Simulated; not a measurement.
## Geometry relaxation of Ga$_{15}$FeAs$_{16}$ (part 1 of 3)

- system: Ga$_{15}$FeAs$_{16}$ (defect cell, 32 atoms in the cell)
- method: DFT PBE, scalar-relativistic, plane waves, PAW, spin-polarised

The structure derives from an entry of the Crystallography Open Database. Figures and captions count atoms from 1; the log counts them from 0 in places.

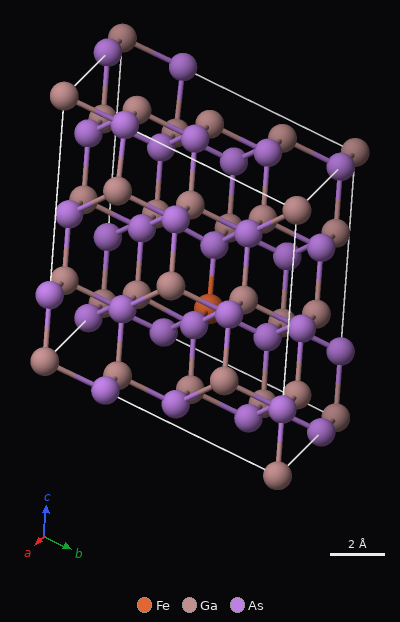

Fig. 1: The starting structure (ball-and-stick view of the cell of the calculation, seen slightly off an axis). An atom can appear more than once, as a periodic image.

**Input file**
```yaml
crystal:
  lattice:
    - [-5.7453846526, -5.7453846526, 5.7453846526]
    - [5.7453846526, -5.7453846526, -5.7453846526]
    - [5.7453846526, 5.7453846526, 5.7453846526]
  atoms:
    - { symbol: Fe, position: [0.2715712763, 0.5024748195, 0.2552631605], spin: 4.0 }
    - { symbol: Ga, position: [0.0, 0.5, 0.5] }
    - { symbol: Ga, position: [0.5, 0.25, 0.25] }
    - { symbol: Ga, position: [0.25, 0.25, 0.5] }
    - { symbol: Ga, position: [0.0, 0.25, 0.75] }
    - { symbol: Ga, position: [0.75, 0.5, 0.75] }
    - { symbol: Ga, position: [0.5, 0.5, 0.0] }
    - { symbol: Ga, position: [0.0, 0.75, 0.25] }
    - { symbol: Ga, position: [0.75, 0.0, 0.25] }
    - { symbol: Ga, position: [0.5, 0.0, 0.5] }
    - { symbol: Ga, position: [0.25, 0.0, 0.75] }
    - { symbol: Ga, position: [0.0, 0.0, 0.0] }
    - { symbol: Ga, position: [0.75, 0.25, 0.0] }
    - { symbol: Ga, position: [0.75, 0.75, 0.5] }
    - { symbol: Ga, position: [0.5, 0.75, 0.75] }
    - { symbol: Ga, position: [0.25, 0.75, 0.0] }
    - { symbol: As, position: [0.2575072716, 0.7504433004, 0.252601569] }
    - { symbol: As, position: [0.0, 0.75, 0.5] }
    - { symbol: As, position: [0.500247294, 0.4962163807, 0.2411037377] }
    - { symbol: As, position: [0.2493866483, 0.500289924, 0.4887575262] }
    - { symbol: As, position: [0.0, 0.5, 0.75] }
    - { symbol: As, position: [0.75, 0.75, 0.75] }
    - { symbol: As, position: [0.5, 0.75, 0.0] }
    - { symbol: As, position: [0.0, 0.0, 0.25] }
    - { symbol: As, position: [0.75, 0.25, 0.25] }
    - { symbol: As, position: [0.5, 0.25, 0.5] }
    - { symbol: As, position: [0.25, 0.25, 0.75] }
    - { symbol: As, position: [0.0006679986, 0.2602990053, 0.0032355465] }
    - { symbol: As, position: [0.75, 0.5, 0.0] }
    - { symbol: As, position: [0.75, 0.0, 0.5] }
    - { symbol: As, position: [0.5, 0.0, 0.75] }
    - { symbol: As, position: [0.25, 0.0, 0.0] }
  host:
    lattice:
      - [0.0, 2.8726923263, 2.8726923263]
      - [2.8726923263, 0.0, 2.8726923263]
      - [2.8726923263, 2.8726923263, 0.0]
    atoms:
      - { symbol: Ga, position: [0.0, 0.0, 0.0] }
      - { symbol: As, position: [0.25, 0.25, 0.25] }
basis:
  ecutwfc: 420
  xc_grid: 2
kpoints:
  mp_grid: { grid: [2, 2, 2], shift: [0.5, 0.5, 0.5] }
hamiltonian:
  xc: pbe
scf:
  occupations: { method: gaussian, width: 0.02 }
output:
  forces: true
  stress: false
  eigenvalues: true
  populations: true
  charged_corrections: { defect_position: [0.25, 0.5, 0.25] }
magnetization:
  spin_polarized: true
relax:
  adjacent_minimum: "off"
  f_tol: 0.025
  max_steps: 60
```

Machine: 8 threads of Intel Xeon @ 2.50GHz (Skylake/Cascade Lake), 189 GiB of memory available, shared host.

Run as:
```bash
dft run input.yaml --threads 8 --pin off --max-ram 22528MiB --backend cpu --events-out ev --progress --plain --runs-dir out
```

**Log**
```
Engine: dft, x86_64-unknown-linux-gnu
Pseudopotentials: kind: paw
Pseudopotential: Fe, paw, valence charge 16, recommended cutoff 420 eV (normal), Fe.paw
Pseudopotential: Ga, paw, valence charge 13, recommended cutoff 420 eV (normal), Ga.paw
Pseudopotential: As, paw, valence charge 15, recommended cutoff 420 eV (normal), As.paw
Functional definition: PBE
  parameter kappa = 0.804
  parameter beta = 0.06672455060314922
  exchange = pbe_x(kappa = kappa, mu = beta*pi^2/3)
  correlation = pbe_c(beta = beta)
Crystal: 32 atoms, lattice volume = 758.608 Å³
Basis set: ecut = 420 eV, 14771 PW (Γ), exchange–correlation on 144×144×144 points (8 copies of the dense FFT grid, shifted against one another)
Bands: 273, of which v1, the nominal top of the filled ones, is band 226 counted from 1 (225 counted from 0)
Symmetry: 1 space group operations
Space group: P1 (ITA 1), of the structure as read, at distance tolerance 9.1e-5 Å
Magnetic group: BNS 1.1 (UNI 1), of the structure as read, at distance tolerance 9.1e-5 Å
k-points: 4 of 8 (time reversal used)
Non-local potential: Fe, projectors of the file, l = 0: 3, l = 1: 2, l = 2: 3, l = 3: 1
Non-local potential: Ga, projectors of the file, l = 0: 2, l = 1: 2, l = 2: 3, l = 3: 1
Non-local potential: As, projectors of the file, l = 0: 2, l = 1: 2, l = 2: 3, l = 3: 1
PAW form: soft (Blöchl's): semilocal exchange-correlation on the pseudo side does not see the compensation charge
PAW one-centre angular grid: Fe, 590 points (default); XC on 64 Gauss nodes
PAW one-centre angular grid: Ga, 590 points (default); XC on 64 Gauss nodes
PAW one-centre angular grid: As, 590 points (default); XC on 64 Gauss nodes
Initial density: superposition of atomic densities (chi_scale 0.1, normalization cell)
Starting moments: Σ|m| = 4 μB on 1 of 32 sites
Initial wavefunctions: pseudopotential atomic-orbital guess
Functional: x = pbe(κ = 0.804, μ = 0.2195149727645171), c = pbe(β = 0.06672455060314922)
iter 1 solved again at ethr=2.27e-3 eV; its pass at ethr=3.10e-3 eV (dr2=1.02e1 eV) is discarded
SCF iter   1: F=—  HF=-138934.989301 eV  |F-HF|=—  |Δ(HF+E_count)|=         —  Δρ=1.79e-2 (↑1.76e-2 ↓1.79e-2)  dr2=1.03e1  dr2_m=4.60e-2  M=5.000 μB ∫|m|=5.010 μB  β_m=0.30  ethr=2.27e-3  ⟨swp⟩=1.2  Hψ=9653  notcnv=0
Mixer restart at iter 1: flushing history
preconditioner: auto → Resta (q_TF=auto, 2.502 Å⁻¹)  ε∞=3.8  [insulator: Δε(μ)=0.382 eV  Ē_g=13.509 eV  σ=0.020 eV  W_gap=1.00  n_scr=200 (ndim 8)  ℏωp=22.7 eV  f_vac=0.006  D(μ)=0.00/eV (n_scr^D=0)  ε∞_Penn≈3.8]
spin=Collinear: Resta preconditioning applied to the charge; magnetization (m = ρ↑ − ρ↓) channel mixes plain (no charge-response kernel on spin).
SCF iter   2: F=—  HF=-138933.603191 eV  |F-HF|=—  |Δ(HF+E_count)|=    1.39e0  Δρ=1.30e-2 (↑1.30e-2 ↓1.30e-2)  dr2=4.90e0  dr2_m=2.88e-2  M=5.000 μB ∫|m|=5.012 μB  β_m=0.57  ethr=2.27e-3  ⟨swp⟩=2.0  Hψ=2564  notcnv=0
SCF iter   3: F=—  HF=-138933.224729 eV  |F-HF|=—  |Δ(HF+E_count)|=   3.78e-1  Δρ=6.76e-3 (↑6.76e-3 ↓4.41e-3)  dr2=7.55e-1  dr2_m=2.25e-2  M=5.000 μB ∫|m|=5.022 μB  β_m=0.54  ethr=1.09e-3  ⟨swp⟩=2.5  Hψ=4570  notcnv=0  defer=158
SCF iter   4: F=—  HF=-138933.104025 eV  |F-HF|=—  |Δ(HF+E_count)|=   1.21e-1  Δρ=3.90e-3 (↑1.33e-3 ↓3.90e-3)  dr2=2.14e-1  dr2_m=2.09e-2  M=5.000 μB ∫|m|=5.024 μB  β_m=0.62  ethr=1.67e-4  ⟨swp⟩=2.8  Hψ=4382  notcnv=0  defer=336
SCF iter   5: F=—  HF=-138933.138840 eV  |F-HF|=—  |Δ(HF+E_count)|=         —  Δρ=1.58e-3 (↑1.58e-3 ↓8.50e-4)  dr2=2.97e-2  dr2_m=4.20e-3  M=5.000 μB ∫|m|=5.026 μB  β_m=0.62  ethr=4.73e-5  ⟨swp⟩=2.9  Hψ=4059  notcnv=0  defer=336
Mixer restart at iter 5: flushing history
SCF iter   6: F=—  HF=-138933.141338 eV  |F-HF|=—  |Δ(HF+E_count)|=   2.50e-3  Δρ=1.13e-3 (↑4.33e-4 ↓1.13e-3)  dr2=1.84e-2  dr2_m=1.57e-3  M=5.000 μB ∫|m|=5.025 μB  β_m=0.57  ethr=6.59e-6  ⟨swp⟩=2.5  Hψ=4215  notcnv=0  defer=337
SCF iter   7: F=—  HF=-138933.141772 eV  |F-HF|=—  |Δ(HF+E_count)|=   4.34e-4  Δρ=6.01e-4 (↑6.01e-4 ↓3.47e-4)  dr2=6.90e-3  dr2_m=1.85e-4  M=5.000 μB ∫|m|=5.026 μB  β_m=0.61  ethr=4.09e-6  ⟨swp⟩=2.5  Hψ=4050  notcnv=0  defer=337
SCF iter   8: F=—  HF=-138933.144920 eV  |F-HF|=—  |Δ(HF+E_count)|=   3.15e-3  Δρ=3.43e-4 (↑2.01e-4 ↓3.43e-4)  dr2=2.59e-3  dr2_m=1.38e-4  M=5.000 μB ∫|m|=5.026 μB  β_m=0.53  ethr=1.53e-6  ⟨swp⟩=2.0  Hψ=4066  notcnv=0  defer=337
SCF iter   9: F=—  HF=-138933.145750 eV  |F-HF|=—  |Δ(HF+E_count)|=   8.30e-4  Δρ=8.69e-5 (↑7.39e-5 ↓8.69e-5)  dr2=2.95e-4  dr2_m=1.48e-6  M=5.000 μB ∫|m|=5.026 μB  β_m=0.68  ethr=5.73e-7  ⟨swp⟩=2.0  Hψ=4041  notcnv=0  defer=337
SCF iter  10: F=—  HF=-138933.146153 eV  |F-HF|=—  |Δ(HF+E_count)|=   4.03e-4  Δρ=3.25e-5 (↑3.25e-5 ↓3.12e-5)  dr2=4.58e-5  dr2_m=6.20e-8  M=5.000 μB ∫|m|=5.026 μB  β_m=0.71  ethr=6.55e-8  ⟨swp⟩=2.0  Hψ=3980  notcnv=0  defer=337
SCF iter  11: F=—  HF=-138933.146204 eV  |F-HF|=—  |Δ(HF+E_count)|=   5.02e-5  Δρ=1.67e-5 (↑1.67e-5 ↓1.10e-5)  dr2=5.73e-6  dr2_m=8.43e-8  M=5.000 μB ∫|m|=5.026 μB  β_m=0.68  ethr=1.02e-8  ⟨swp⟩=2.0  Hψ=3956  notcnv=0  defer=337
SCF iter  12: F=-138933.146205 eV  HF=-138933.146207 eV  |F-HF|=2.29e-6  |Δ(HF+E_count)|=   3.28e-6  Δρ=1.43e-5 (↑2.50e-6 ↓1.43e-5)  dr2=2.81e-6  dr2_m=4.03e-7  M=5.000 μB ∫|m|=5.026 μB  ethr=1.27e-9  ⟨swp⟩=6.5  Hψ=9525  notcnv=0
SCF 1 converged in 12 iterations: F = -138933.146205 eV  dr2 = 2.81e-6
  greatest PAW one-centre occupation: 1.003 electrons in one spin orbital (limit 2), on the Fe atom at site 0 (counted from 0), in its partial waves of l = 1
relax step   1: F+E_penalty+E_count = -138933.14620451 eV  Δ(F+E_penalty+E_count) = +0.000e0 eV  max|allowed force component| = 1.077e0 eV/Å  Δτ_max = 0.0000 Å  (12 SCF iters, dr2 threshold 1.56e-5 eV, accepted)
Initial density: handed on by an earlier stage of this run
Starting moments: Σ|m| = 4 μB on 1 of 32 sites; this step starts from the density that it was given
Initial wavefunctions: those handed on with the density
iter 1 solved again at ethr=1.31e-5 eV; its pass at ethr=3.10e-3 eV (dr2=5.90e-2 eV) is discarded
SCF iter   1: F=—  HF=-138933.269236 eV  |F-HF|=—  |Δ(HF+E_count)|=         —  Δρ=3.83e-3 (↑2.87e-3 ↓3.83e-3)  dr2=5.91e-2  dr2_m=4.84e-2  M=5.000 μB ∫|m|=5.025 μB  β_m=0.65  ethr=1.31e-5  ⟨swp⟩=2.0  Hψ=7471  notcnv=0  defer=335
preconditioner: auto → Resta (q_TF=auto, 2.502 Å⁻¹)  ε∞=3.7  [insulator: Δε(μ)=0.255 eV  Ē_g=13.906 eV  σ=0.020 eV  W_gap=1.00  n_scr=200 (ndim 8)  ℏωp=22.7 eV  f_vac=0.092  D(μ)=0.00/eV (n_scr^D=0)  ε∞_Penn≈3.7]
spin=Collinear: Resta preconditioning applied to the charge; magnetization (m = ρ↑ − ρ↓) channel mixes plain (no charge-response kernel on spin).
SCF iter   2: F=—  HF=-138933.313916 eV  |F-HF|=—  |Δ(HF+E_count)|=   4.47e-2  Δρ=1.57e-3 (↑9.95e-4 ↓1.57e-3)  dr2=9.06e-3  dr2_m=7.35e-3  M=5.000 μB ∫|m|=5.025 μB  β_m=0.65  ethr=1.31e-5  ⟨swp⟩=2.5  Hψ=4053  notcnv=0  defer=335
SCF iter   3: F=—  HF=-138933.325774 eV  |F-HF|=—  |Δ(HF+E_count)|=         —  Δρ=3.49e-4 (↑3.49e-4 ↓2.84e-4)  dr2=1.18e-3  dr2_m=2.20e-4  M=5.000 μB ∫|m|=5.025 μB  β_m=0.65  ethr=2.01e-6  ⟨swp⟩=2.5  Hψ=4053  notcnv=0  defer=335
Mixer restart at iter 3: flushing history
SCF iter   4: F=—  HF=-138933.325825 eV  |F-HF|=—  |Δ(HF+E_count)|=   5.16e-5  Δρ=1.82e-4 (↑1.82e-4 ↓1.72e-4)  dr2=6.01e-4  dr2_m=3.29e-5  M=5.000 μB ∫|m|=5.025 μB  β_m=0.58  ethr=2.62e-7  ⟨swp⟩=2.0  Hψ=4029  notcnv=0  defer=335
SCF iter   5: F=—  HF=-138933.325772 eV  |F-HF|=—  |Δ(HF+E_count)|=   5.33e-5  Δρ=9.21e-5 (↑6.73e-5 ↓9.21e-5)  dr2=7.58e-5  dr2_m=2.04e-5  M=5.000 μB ∫|m|=5.025 μB  β_m=0.77  ethr=1.33e-7  ⟨swp⟩=2.0  Hψ=4008  notcnv=0  defer=335
SCF iter   6: F=-138933.325823 eV  HF=-138933.325830 eV  |F-HF|=6.74e-6  |Δ(HF+E_count)|=   5.78e-5  Δρ=1.78e-5 (↑1.31e-5 ↓1.78e-5)  dr2=8.61e-6  dr2_m=2.93e-7  M=5.000 μB ∫|m|=5.025 μB  ethr=1.61e-8  ⟨swp⟩=7.0  Hψ=8909  notcnv=0
SCF 2 converged in 6 iterations: F = -138933.325823 eV  dr2 = 8.61e-6
relax step   2: F+E_penalty+E_count = -138933.32582309 eV  Δ(F+E_penalty+E_count) = -1.796e-1 eV  max|allowed force component| = 3.097e-1 eV/Å  Δτ_max = 0.1406 Å  (6 SCF iters, dr2 threshold 7.25e-5 eV, accepted)
SCF iter   1: F=—  HF=-138933.331785 eV  |F-HF|=—  |Δ(HF+E_count)|=         —  Δρ=1.60e-3 (↑1.15e-3 ↓1.60e-3)  dr2=6.05e-3  dr2_m=8.72e-3  M=5.000 μB ∫|m|=5.025 μB  β_m=0.65  ethr=1.58e-5  ⟨swp⟩=4.4  Hψ=4728  notcnv=0  defer=331
preconditioner: auto → Resta (q_TF=auto, 2.502 Å⁻¹)  ε∞=3.7  [insulator: Δε(μ)=0.262 eV  Ē_g=13.909 eV  σ=0.020 eV  W_gap=1.00  n_scr=200 (ndim 8)  ℏωp=22.7 eV  f_vac=0.092  D(μ)=0.00/eV (n_scr^D=0)  ε∞_Penn≈3.7]
spin=Collinear: Resta preconditioning applied to the charge; magnetization (m = ρ↑ − ρ↓) channel mixes plain (no charge-response kernel on spin).
SCF iter   2: F=—  HF=-138933.339250 eV  |F-HF|=—  |Δ(HF+E_count)|=   7.47e-3  Δρ=6.38e-4 (↑4.09e-4 ↓6.38e-4)  dr2=9.05e-4  dr2_m=1.31e-3  M=5.000 μB ∫|m|=5.025 μB  β_m=0.65  ethr=1.34e-6  ⟨swp⟩=2.0  Hψ=4336  notcnv=0  defer=331
SCF iter   3: F=—  HF=-138933.340859 eV  |F-HF|=—  |Δ(HF+E_count)|=   1.61e-3  Δρ=5.67e-5 (↑3.90e-5 ↓5.67e-5)  dr2=3.45e-5  dr2_m=5.30e-6  M=5.000 μB ∫|m|=5.025 μB  β_m=0.70  ethr=2.01e-7  ⟨swp⟩=2.0  Hψ=4008  notcnv=0  defer=332
SCF iter   4: F=—  HF=-138933.340878 eV  |F-HF|=—  |Δ(HF+E_count)|=         —  Δρ=2.23e-5 (↑1.62e-5 ↓2.23e-5)  dr2=8.32e-6  dr2_m=6.28e-7  M=5.000 μB ∫|m|=5.025 μB  β_m=0.70  ethr=7.66e-9  ⟨swp⟩=2.0  Hψ=3988  notcnv=0  defer=334
Mixer restart at iter 4: flushing history
SCF iter   5: F=—  HF=-138933.340881 eV  |F-HF|=—  |Δ(HF+E_count)|=   3.68e-6  Δρ=1.27e-5 (↑1.27e-5 ↓1.10e-5)  dr2=2.25e-6  dr2_m=3.38e-7  M=5.000 μB ∫|m|=5.025 μB  β_m=0.64  ethr=1.85e-9  ⟨swp⟩=2.0  Hψ=3988  notcnv=0  defer=334
SCF iter   6: F=—  HF=-138933.340882 eV  |F-HF|=—  |Δ(HF+E_count)|=   1.94e-7  Δρ=2.61e-5 (↑4.54e-6 ↓2.61e-5)  dr2=8.80e-6  dr2_m=1.09e-6  M=5.000 μB ∫|m|=5.025 μB  β_m=0.76  ethr=4.98e-10  ⟨swp⟩=2.0  Hψ=3988  notcnv=0  defer=334
SCF iter   7: F=-138933.340881 eV  HF=-138933.340882 eV  |F-HF|=4.97e-7  |Δ(HF+E_count)|=   1.34e-7  Δρ=7.14e-6 (↑1.95e-6 ↓7.14e-6)  dr2=6.16e-7  dr2_m=1.10e-7  M=5.000 μB ∫|m|=5.025 μB  ethr=4.98e-10  ⟨swp⟩=8.0  Hψ=8897  notcnv=0
SCF 3 converged in 7 iterations: F = -138933.340881 eV  dr2 = 6.16e-7
relax step   3: F+E_penalty+E_count = -138933.34088129 eV  Δ(F+E_penalty+E_count) = -1.506e-2 eV  max|allowed force component| = 1.107e-2 eV/Å  Δτ_max = 0.0551 Å  (7 SCF iters, dr2 threshold 5.99e-6 eV, accepted)
iter 1 solved again at ethr=2.46e-11 eV; its pass at ethr=3.10e-3 eV (dr2=1.11e-7 eV) is discarded
SCF iter   1: F=—  HF=-138933.340882 eV  |F-HF|=—  |Δ(HF+E_count)|=         —  Δρ=2.27e-6 (↑2.23e-6 ↓2.27e-6)  dr2=1.11e-7  dr2_m=1.58e-8  M=5.000 μB ∫|m|=5.025 μB  β_m=0.65  ethr=2.46e-11  ⟨swp⟩=1.2  Hψ=5090  notcnv=0
preconditioner: auto → Resta (q_TF=auto, 2.502 Å⁻¹)  ε∞=3.7  [insulator: Δε(μ)=0.271 eV  Ē_g=13.906 eV  σ=0.020 eV  W_gap=1.00  n_scr=200 (ndim 8)  ℏωp=22.7 eV  f_vac=0.092  D(μ)=0.00/eV (n_scr^D=0)  ε∞_Penn≈3.7]
spin=Collinear: Resta preconditioning applied to the charge; magnetization (m = ρ↑ − ρ↓) channel mixes plain (no charge-response kernel on spin).
SCF iter   2: F=—  HF=-138933.340882 eV  |F-HF|=—  |Δ(HF+E_count)|=   2.81e-8  Δρ=1.43e-6 (↑9.44e-7 ↓1.43e-6)  dr2=3.80e-8  dr2_m=4.35e-9  M=5.000 μB ∫|m|=5.025 μB  β_m=0.47  ethr=2.45e-11  ⟨swp⟩=2.0  Hψ=3980  notcnv=0
SCF iter   3: F=—  HF=-138933.340882 eV  |F-HF|=—  |Δ(HF+E_count)|=   1.25e-8  Δρ=9.84e-7 (↑8.58e-7 ↓9.84e-7)  dr2=1.74e-8  dr2_m=3.09e-9  M=5.000 μB ∫|m|=5.025 μB  β_m=0.74  ethr=8.42e-12  ⟨swp⟩=2.0  Hψ=3855  notcnv=0
SCF iter   4: F=-138933.340882 eV  HF=-138933.340882 eV  |F-HF|=8.92e-8  |Δ(HF+E_count)|=   2.71e-8  Δρ=2.70e-6 (↑3.86e-7 ↓2.70e-6)  dr2=9.75e-8  dr2_m=1.06e-8  M=5.000 μB ∫|m|=5.025 μB  ethr=3.87e-12  ⟨swp⟩=2.0  Hψ=6204  notcnv=0
SCF 4 converged in 4 iterations: F = -138933.340882 eV  dr2 = 9.75e-8
relax step   4: F+E_penalty+E_count = -138933.34088173 eV  Δ(F+E_penalty+E_count) = -4.335e-7 eV  max|allowed force component| = 1.107e-2 eV/Å  Δτ_max = 0.0000 Å  (4 SCF iters, accepted)
```

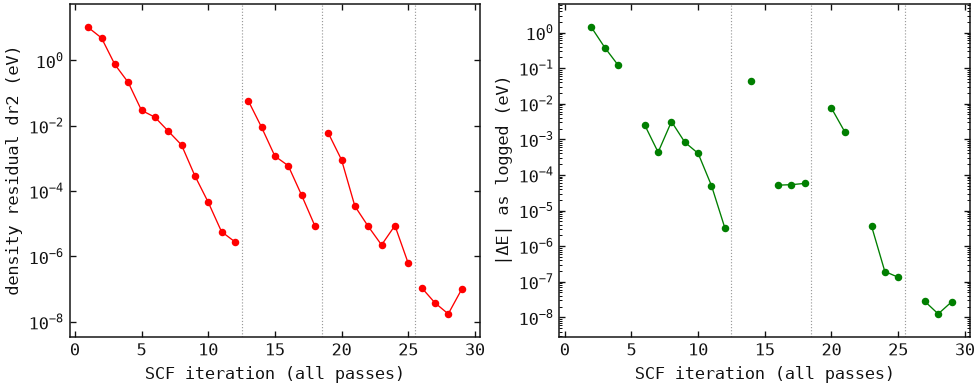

Fig. 2: Convergence of the self-consistent field: density residual dr2 and size of the energy change against the SCF iteration. The dotted lines part the SCF passes of the relaxation: geometry steps, rejected trials and re-solves on a re-selected basis. The passes take 12, 6, 7 and 4 iterations.

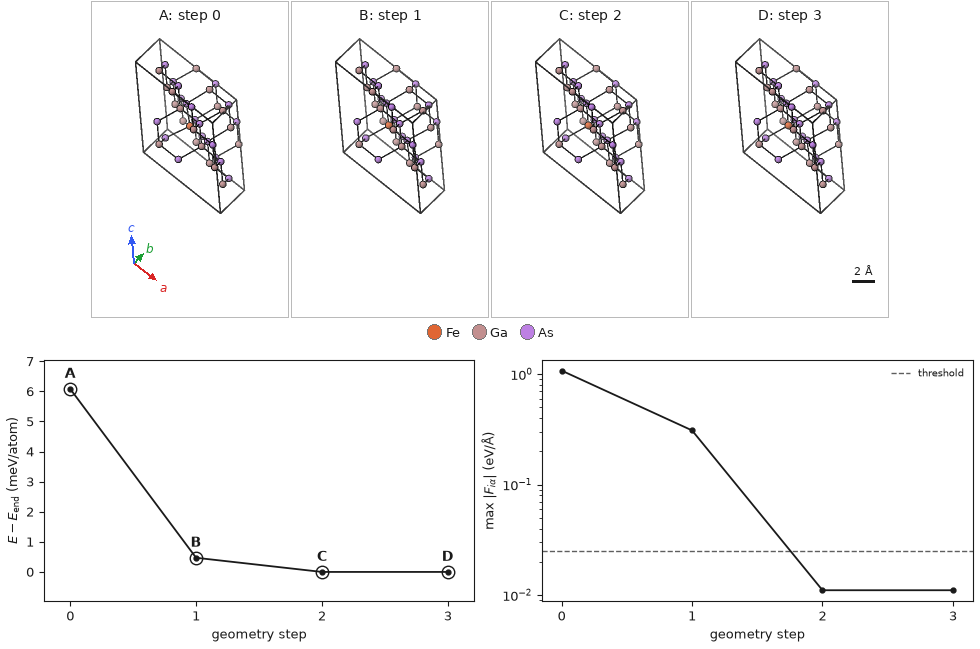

Fig. 3: Frames of the relaxation (ball-and-stick view of the cell of the calculation (origin shifted), seen slightly off an axis) above the curves, on which the letters mark them (the first geometry is step 0 here and step 1 in the log).

Cost: the PBE relaxation behind this (32 atoms in its input) took 4.5 min of wall time on 8 threads of Intel Xeon at 2.5 GHz (Skylake/Cascade Lake). The machine was shared with other jobs. The program was a development build.
